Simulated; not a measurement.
# Counting the atoms in a cell of RuB₂

RuB₂ (space group Pmmn, No. 59), a = 2.849 Å, b = 4.625 Å and c = 4.024 Å. The picture shows the structure after relaxing cell and atoms with PBEsol.

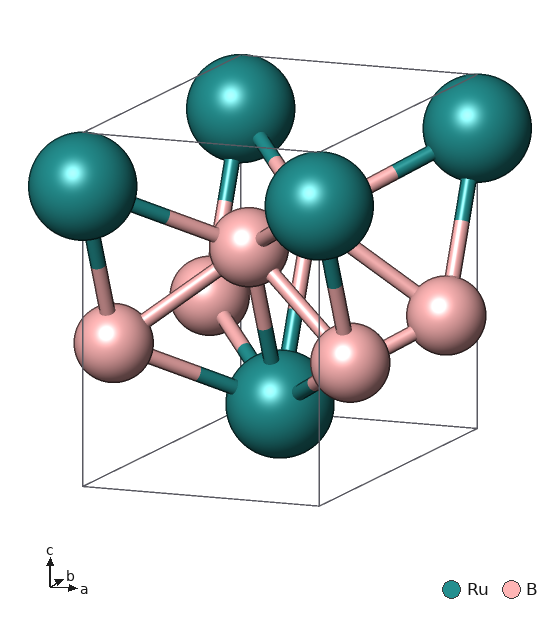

The picture shows more atoms than one cell owns: a corner is shared by eight cells, an edge by four and a face by two. That gives:

| element | place | drawn | share of each | atoms |
| --- | --- | --- | --- | --- |
| Ru | on an edge | 4 | 1/4 | 1 |
| Ru | inside | 1 | 1 | 1 |
| B | on a face | 4 | 1/2 | 2 |
| B | inside | 2 | 1 | 2 |

So the cell holds 2 Ru and 4 B, which is two formula units of RuB₂.

Its volume is 53.03 Å³ and the atoms in it weigh 245.38 u, so the density is 245.38 × 1.6605 / 53.03 = 7.68 g/cm³.

Run time: 53 s on 1 thread of AMD EPYC 9R45 (Zen 5), shared host (cell relaxation, PBEsol, B2Ru, 6 atoms, k-mesh 13×8×10, cutoff 420 eV).
